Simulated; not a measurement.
# BH₆NOSi: one molecule under many settings

Aim: run BH₆NOSi under a spread of inputs, and see what each costs and gives.

Program: an electronic-structure code, Gaussian basis. Level of theory: the settings change from run to run. These are calculated values, not measurements.

### 1 The geometry

The geometry comes from an earlier relaxation with PBE0-D4 in a triple-zeta def2 set; it is a stationary point, not always the lowest conformer.

10 atoms, charge 0, spin multiplicity 1.

Atoms are counted from 1 here; the program's logs count them from 0.

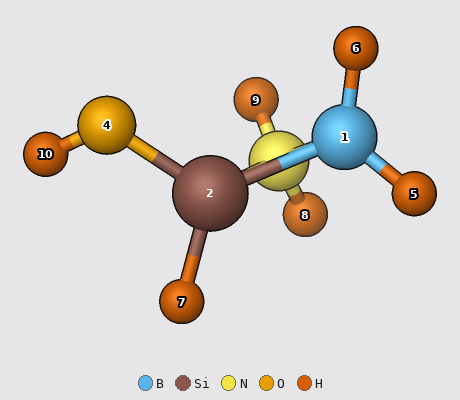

The geometry (boron blue, silicon brown, nitrogen yellow, oxygen amber, hydrogen orange); atoms are numbered from 1 in the order of the file.

### 2 PBE-QIDH/def2-TZVP

Set apart from the defaults: multiplicity 3.

in.yaml

```yaml
crystal:
  periodic: [false, false, false]
  atoms:
    - {symbol: B, position_ang: [-1.335424, 0.095455, 0.233719]}
    - {symbol: Si, position_ang: [0.278367, 0.342465, -0.815390]}
    - {symbol: N, position_ang: [0.001519, -0.743095, 0.678463]}
    - {symbol: O, position_ang: [1.433220, 1.469350, -0.482494]}
    - {symbol: H, position_ang: [-2.182128, -0.614088, -0.229823]}
    - {symbol: H, position_ang: [-1.628680, 0.936535, 1.033514]}
    - {symbol: H, position_ang: [0.796517, -0.582934, -1.863355]}
    - {symbol: H, position_ang: [-0.031928, -1.750201, 0.610538]}
    - {symbol: H, position_ang: [0.414517, -0.458827, 1.556060]}
    - {symbol: H, position_ang: [2.337220, 1.254040, -0.718131]}
basis:
  gaussian: {orbitals: def2-TZVP}
magnetization: {spin_polarized: true, initial_magnetization: 2}
hamiltonian: {xc: {name: PBE-QIDH}}
output: {forces: true}
```

Run with:

```
dft run in.yaml --threads 2 --pin off --events-out ev --progress --plain --max-ram 4352MiB
```

What it wrote, cut to the lines that bear on the results:

```text
Functional definition: PBE-QIDH
  name "PBE-QIDH"
  cite "Brémond, Sancho-García, Pérez-Jiménez & Adamo, J. Chem. Phys. 141, 031101 (2014) doi:10.1063/1.4890314"
  cite "Perdew, Burke & Ernzerhof, Phys. Rev. Lett. 77, 3865 (1996) doi:10.1103/PhysRevLett.77.3865"
[...]
1111 factors; integrals over basis functions are off by at most 1.4e-3 eV
[...]
mean field -12169.35903931 eV, -447.2156960067 hartree, gradient 8.9e-6 eV, S^2 2.007575; 2 other end points of the search recorded, 0 dependent functions left out
8 core orbitals not correlated: weight in the atoms' cores, before any rotation towards them, 1.000 or more for the frozen orbitals, at most 0.000 for the correlated occupied ones
reference -12169.35905397 eV, -447.2156965457 hartree; 13, 11 occupied and 145, 147 virtual orbitals, 1111 factors
second order -20.13350519 eV of doubles, -0.00000000 eV of singles
[...]
Total energy: -12176.07022237 eV, -447.4623274353 hartree
Atom 0 at    -1.335424     0.095455     0.233719 Å, force    -2.064353    -2.337570     3.611590 eV/Å
Atom 1 at     0.278367     0.342465    -0.815390 Å, force     2.208057     1.807530    -4.466912 eV/Å
Atom 2 at     0.001519    -0.743095     0.678463 Å, force    -0.642107     0.981126     0.369307 eV/Å
Atom 3 at     1.433220     1.469350    -0.482494 Å, force     0.272318    -0.396335     1.260970 eV/Å
Atom 4 at    -2.182128    -0.614088    -0.229823 Å, force     0.282092     0.265382    -0.430712 eV/Å
Atom 5 at    -1.628680     0.936535     1.033514 Å, force     0.303432     0.285163    -0.442674 eV/Å
Atom 6 at     0.796517    -0.582934    -1.863355 Å, force    -0.220491    -0.799020     0.467613 eV/Å
Atom 7 at    -0.031928    -1.750201     0.610538 Å, force     0.006499     0.030877    -0.428851 eV/Å
Atom 8 at     0.414517    -0.458827     1.556060 Å, force    -0.000051     0.143401     0.005117 eV/Å
Atom 9 at     2.337220     1.254040    -0.718131 Å, force    -0.145396     0.019447     0.054553 eV/Å
Dipole moment:     0.382328    -0.654732     0.589954 e Å
```

Wall time 25 s (2 threads of Arm Neoverse V1, shared host); peak memory 0.86 GiB.

Largest force 5.301 eV/Å, dipole 4.61 D, ⟨S²⟩ 2.008.

### 3 B3LYP5/def2-SVPD

Set apart from the defaults: atoms shaken by 0.08 Å, high accuracy.

in.yaml

```yaml
crystal:
  periodic: [false, false, false]
  atoms:
    - {symbol: B, position_ang: [-1.358814, 0.221350, 0.387686]}
    - {symbol: Si, position_ang: [0.228153, 0.310280, -0.734345]}
    - {symbol: N, position_ang: [0.069311, -0.647223, 0.624539]}
    - {symbol: O, position_ang: [1.441009, 1.499820, -0.456275]}
    - {symbol: H, position_ang: [-2.183534, -0.483402, -0.208507]}
    - {symbol: H, position_ang: [-1.508037, 1.006376, 1.006057]}
    - {symbol: H, position_ang: [0.691916, -0.568672, -1.764633]}
    - {symbol: H, position_ang: [-0.125737, -1.832073, 0.640129]}
    - {symbol: H, position_ang: [0.497018, -0.463984, 1.511512]}
    - {symbol: H, position_ang: [2.424917, 1.305122, -0.688552]}
basis:
  gaussian: {orbitals: def2-SVPD}
hamiltonian: {xc: {name: B3LYP5}}
accuracy: high
```

Same command.

What it wrote, cut to the lines that bear on the results:

```text
Functional definition: B3LYP5
  name "B3LYP5"
  cite "Stephens, Devlin, Chabalowski & Frisch, J. Phys. Chem. 98, 11623 (1994) doi:10.1021/j100096a001"
  cite "Becke, Phys. Rev. A 38, 3098 (1988) doi:10.1103/PhysRevA.38.3098"
  cite "Lee, Yang & Parr, Phys. Rev. B 37, 785 (1988) doi:10.1103/PhysRevB.37.785"
  cite "Vosko, Wilk & Nusair, Can. J. Phys. 58, 1200 (1980) doi:10.1139/p80-159"
[...]
2744 factors; integrals over basis functions are off by at most 3.5e-9 eV
[...]
mean field -12179.28874821 eV, -447.5806060784 hartree, gradient 1.9e-8 eV, S^2 0.000000; 0 other end points of the search recorded, 0 dependent functions left out
reference -12179.28879461 eV, -447.5806077833 hartree; 20, 20 occupied and 115, 115 virtual orbitals, 2744 factors
Total energy: -12179.28879461 eV, -447.5806077833 hartree
```

Run time: 9 s. Hardware: 2 threads of Arm Neoverse V1, shared host; peak memory 0.58 GiB.

### 4 CCSD/pcseg-2

Set apart from the defaults: correlated electrons set to outside_noble_gas, 1 DIIS vectors, the search for lower states set to light.

in.yaml

```yaml
crystal:
  periodic: [false, false, false]
  atoms:
    - {symbol: B, position_ang: [-1.335424, 0.095455, 0.233719]}
    - {symbol: Si, position_ang: [0.278367, 0.342465, -0.815390]}
    - {symbol: N, position_ang: [0.001519, -0.743095, 0.678463]}
    - {symbol: O, position_ang: [1.433220, 1.469350, -0.482494]}
    - {symbol: H, position_ang: [-2.182128, -0.614088, -0.229823]}
    - {symbol: H, position_ang: [-1.628680, 0.936535, 1.033514]}
    - {symbol: H, position_ang: [0.796517, -0.582934, -1.863355]}
    - {symbol: H, position_ang: [-0.031928, -1.750201, 0.610538]}
    - {symbol: H, position_ang: [0.414517, -0.458827, 1.556060]}
    - {symbol: H, position_ang: [2.337220, 1.254040, -0.718131]}
basis:
  gaussian: {orbitals: pcseg-2}
hamiltonian: {xc: {name: HF}}
correlation: {method: ccsd, electrons: outside_noble_gas, diis_vectors: 1}
scf: {lower_state_search: light}
```

Same command.

What it wrote, cut to the lines that bear on the results:

```text
Functional definition: HF
  name "HF"
  cite "Fock, Z. Phys. 61, 126 (1930) doi:10.1007/BF01340294"
  parent pbe
[...]
1227 factors; integrals over basis functions are off by at most 1.0e-3 eV
[...]
mean field -12150.62238193 eV, -446.5271365483 hartree, gradient 1.1e-6 eV, S^2 0.000000; 0 other end points of the search recorded, 0 dependent functions left out
8 core orbitals not correlated: weight in the atoms' cores, before any rotation towards them, 1.000 or more for the frozen orbitals, at most 0.000 for the correlated occupied ones
reference -12150.62238193 eV, -446.5271365483 hartree; 12, 12 occupied and 188, 188 virtual orbitals, 1227 factors
second order -18.73344466 eV of doubles, -0.00000000 eV of singles
cycle   1  -19.12935775 eV  change   -4.0e-1 eV  update   9.0e-2
[...]
cycle  13  -19.67079912 eV  change   -4.0e-6 eV  update   2.0e-5
Total energy: -12170.29318105 eV, -447.2500250825 hartree
```

Run time: 40 s. Hardware: 2 threads of Arm Neoverse V1, shared host; peak memory 2.7 GiB.

T1 0.011.

### 5 B2GP-PLYP/def2-SVP

This run has atoms shaken by 0.08 Å, the search for lower states set to off.

in.yaml

```yaml
crystal:
  periodic: [false, false, false]
  atoms:
    - {symbol: B, position_ang: [-1.255755, 0.119160, 0.108077]}
    - {symbol: Si, position_ang: [0.253760, 0.381071, -0.733091]}
    - {symbol: N, position_ang: [0.003012, -0.733508, 0.589487]}
    - {symbol: O, position_ang: [1.410829, 1.434490, -0.478017]}
    - {symbol: H, position_ang: [-2.181395, -0.539051, -0.194629]}
    - {symbol: H, position_ang: [-1.663584, 0.906164, 0.924375]}
    - {symbol: H, position_ang: [0.872602, -0.691419, -1.786785]}
    - {symbol: H, position_ang: [0.108720, -1.738469, 0.601691]}
    - {symbol: H, position_ang: [0.486724, -0.521625, 1.522949]}
    - {symbol: H, position_ang: [2.494290, 1.324342, -0.728501]}
basis:
  gaussian: {orbitals: def2-SVP}
hamiltonian: {xc: {name: B2GP-PLYP}}
scf: {lower_state_search: off}
output: {forces: true}
```

The command is unchanged.

What it wrote, cut to the lines that bear on the results:

```text
Functional definition: B2GP-PLYP
  name "B2GP-PLYP"
  cite "Karton, Tarnopolsky, Lamère, Schatz & Martin, J. Phys. Chem. A 112, 12868 (2008) doi:10.1021/jp801805p"
  cite "Becke, Phys. Rev. A 38, 3098 (1988) doi:10.1103/PhysRevA.38.3098"
  cite "Lee, Yang & Parr, Phys. Rev. B 37, 785 (1988) doi:10.1103/PhysRevB.37.785"
[...]
889 factors; integrals over basis functions are off by at most 1.8e-3 eV
[...]
mean field -12165.78027639 eV, -447.0841788954 hartree, gradient 3.7e-6 eV, S^2 0.000000; 0 other end points of the search recorded, 0 dependent functions left out
8 core orbitals not correlated: weight in the atoms' cores, before any rotation towards them, 1.000 or more for the frozen orbitals, at most 0.000 for the correlated occupied ones
reference -12165.78039783 eV, -447.0841833579 hartree; 12, 12 occupied and 70, 70 virtual orbitals, 889 factors
[...]
Atom 1 at     0.253760     0.381071    -0.733091 Å, force     3.731806    -1.992194    -5.809892 eV/Å
Atom 2 at     0.003012    -0.733508     0.589487 Å, force     1.877617    -1.179574     4.779651 eV/Å
Atom 3 at     1.410829     1.434490    -0.478017 Å, force     6.624243     2.003918    -0.387479 eV/Å
Atom 4 at    -2.181395    -0.539051    -0.194629 Å, force    -0.338304    -0.528763    -0.782142 eV/Å
Atom 5 at    -1.663584     0.906164     0.924375 Å, force     0.436116     0.190743     0.203651 eV/Å
Atom 6 at     0.872602    -0.691419    -1.786785 Å, force    -0.873392     1.318213     0.708358 eV/Å
Atom 7 at     0.108720    -1.738469     0.601691 Å, force    -0.560816    -0.422330    -0.862318 eV/Å
Atom 8 at     0.486724    -0.521625     1.522949 Å, force    -1.211154     0.359582    -1.584080 eV/Å
Atom 9 at     2.494290     1.324342    -0.728501 Å, force    -5.219819     0.205660     1.052591 eV/Å
Dipole moment:     0.819563    -0.318631     0.211926 e Å
Checks for a lower state left out: starts, cluster_reference, orbital_swaps, neighbouring_geometries, increment
```

It took 4.8 s on 2 threads of Arm Neoverse V1, shared host.

Largest force 7.187 eV/Å, dipole 4.34 D.

### 6 B2GP-PLYP/pcseg-2

in.yaml

```yaml
crystal:
  periodic: [false, false, false]
  atoms:
    - {symbol: B, position_ang: [-1.335424, 0.095455, 0.233719]}
    - {symbol: Si, position_ang: [0.278367, 0.342465, -0.815390]}
    - {symbol: N, position_ang: [0.001519, -0.743095, 0.678463]}
    - {symbol: O, position_ang: [1.433220, 1.469350, -0.482494]}
    - {symbol: H, position_ang: [-2.182128, -0.614088, -0.229823]}
    - {symbol: H, position_ang: [-1.628680, 0.936535, 1.033514]}
    - {symbol: H, position_ang: [0.796517, -0.582934, -1.863355]}
    - {symbol: H, position_ang: [-0.031928, -1.750201, 0.610538]}
    - {symbol: H, position_ang: [0.414517, -0.458827, 1.556060]}
    - {symbol: H, position_ang: [2.337220, 1.254040, -0.718131]}
basis:
  gaussian: {orbitals: pcseg-2}
hamiltonian: {xc: {name: B2GP-PLYP}}
```

Same command.

What it wrote, cut to the lines that bear on the results:

```text
Functional definition: B2GP-PLYP
  name "B2GP-PLYP"
  cite "Karton, Tarnopolsky, Lamère, Schatz & Martin, J. Phys. Chem. A 112, 12868 (2008) doi:10.1021/jp801805p"
  cite "Becke, Phys. Rev. A 38, 3098 (1988) doi:10.1103/PhysRevA.38.3098"
  cite "Lee, Yang & Parr, Phys. Rev. B 37, 785 (1988) doi:10.1103/PhysRevB.37.785"
[...]
1227 factors; integrals over basis functions are off by at most 1.0e-3 eV
[...]
mean field -12175.64977939 eV, -447.4468764408 hartree, gradient 2.3e-6 eV, S^2 0.000000; 0 other end points of the search recorded, 0 dependent functions left out
8 core orbitals not correlated: weight in the atoms' cores, before any rotation towards them, 1.000 or more for the frozen orbitals, at most 0.000 for the correlated occupied ones
reference -12175.64991789 eV, -447.4468815305 hartree; 12, 12 occupied and 188, 188 virtual orbitals, 1227 factors
second order -21.49705700 eV of doubles, -0.00000000 eV of singles
Total energy: -12183.38885841 eV, -447.7312823489 hartree
```

Wall time 6.5 s (2 threads of Arm Neoverse V1, shared host); peak memory 0.44 GiB.

(Continued in part 2 of 2.)
